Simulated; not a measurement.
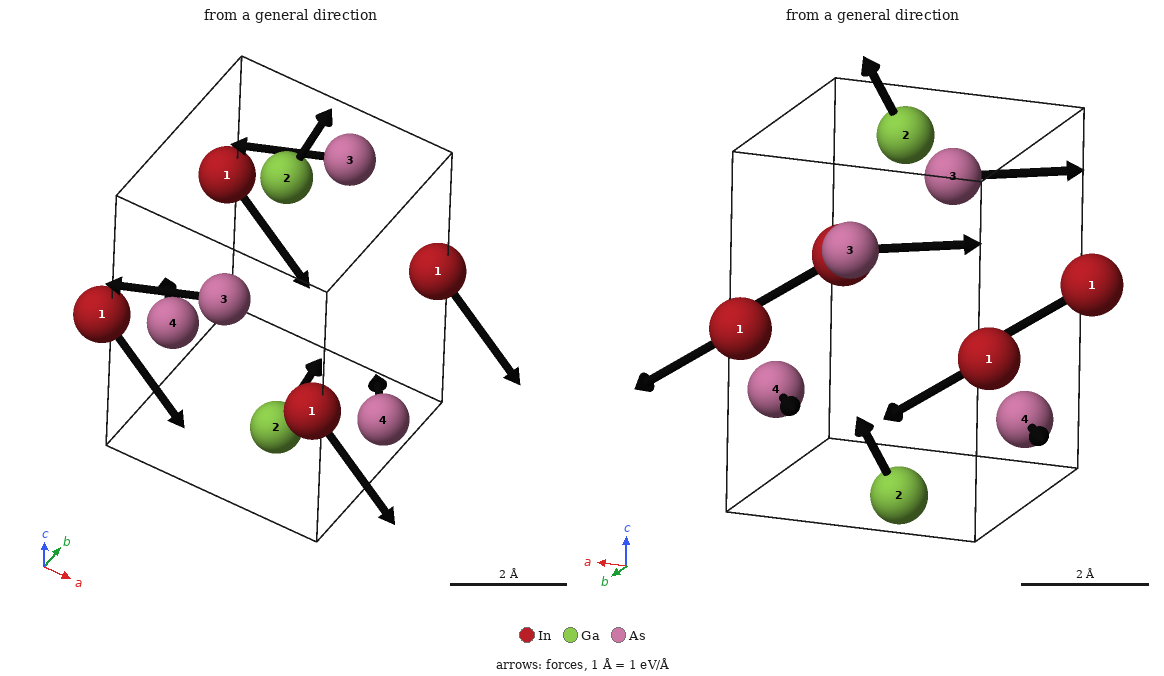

Shown here is a spheres-only view of the crystal, taken from two general directions. The lines enclose the simulation cell; boundary atoms appear with their images. The arrows are the computed forces on the atoms.

System: InGaAs₂. Run with DFT r2SCAN, scalar-relativistic, plane waves, PAW and these settings: wavefunction cutoff 500 eV, an 8×8×6 mesh of k-points, Gaussian smearing of 0.03 eV, no spin polarisation.

Question: Judging by the arrows, is the geometry relaxed?

Answer: No. The atoms still feel forces of up to about 2 eV/Å, far above a usual threshold of 0.01 to 0.03 eV/Å.

Question: Which atom carries the strongest force?

Answer: In1, about 2 eV/Å.

Question: On average, how strongly is each element pushed?

Answer: Mean magnitudes: about In 2 eV/Å, Ga 1.2 eV/Å, As 1.2 eV/Å.

The structure was taken from a structure listed in the Materials Project. The cell was then strained or its atoms displaced on purpose. An electronic-structure calculation with the program was run on it.

The r2SCAN single point behind this (4 atoms in its input) took 76 s of wall time on 2 threads of Arm Neoverse V1, with a peak memory of 1 GiB. Launch command: `dft run input.yaml --threads 2 --pin off --max-ram 5120MiB --backend cpu --events-out ev --progress --plain --runs-dir out`. The host was shared, and the program was a development build.
